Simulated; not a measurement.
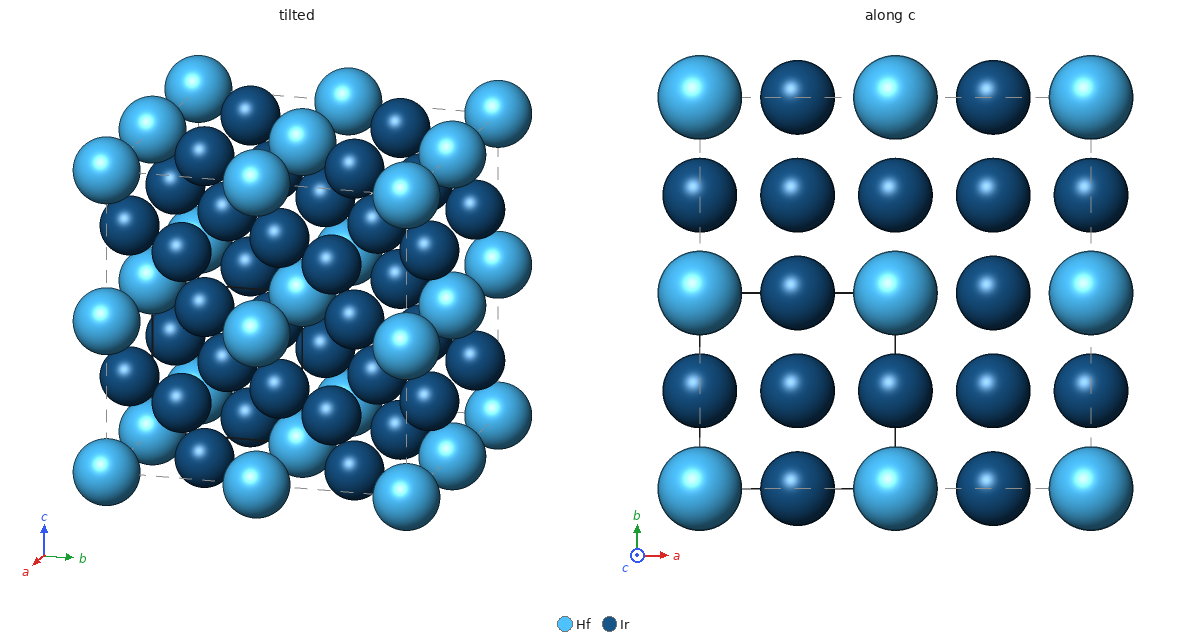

Spheres-only drawing of the structure, looking slightly off an axis and along the c axis. One conventional unit cell is drawn solid; the view covers 2×2×2 cells. Cell: a = 4.040 Å, b = 4.040 Å, c = 4.040 Å, α = 90.00°, β = 90.00°, γ = 90.00°.

Formula: HfIr3. Its lattice is primitive cubic, its space group Pm-3m (No. 221). The structure type is Cu₃Au (L1₂) type. It has 4 atoms to the cell (1 Hf, 3 Ir). Each Hf atom is coordinated by twelve Ir in a cuboctahedral arrangement at about 2.9 Å. Around each Ir lie eight Ir and four Hf in a cuboctahedral arrangement (about 2.9 Å to Ir, 2.9 Å to Hf).

The cell started as a structure as deposited in the Crystallography Open Database. The cell was then strained or its atoms displaced on purpose. A calculation with the program used it as input.

At this level of theory the cell isn't at rest (stretched, at -22 GPa), so its distances can differ from those at equilibrium, the more so the softer the solid.

The PBEsol single point behind this (4 atoms in its input) took 12 s on one thread (processor not recorded). The program was a development build.
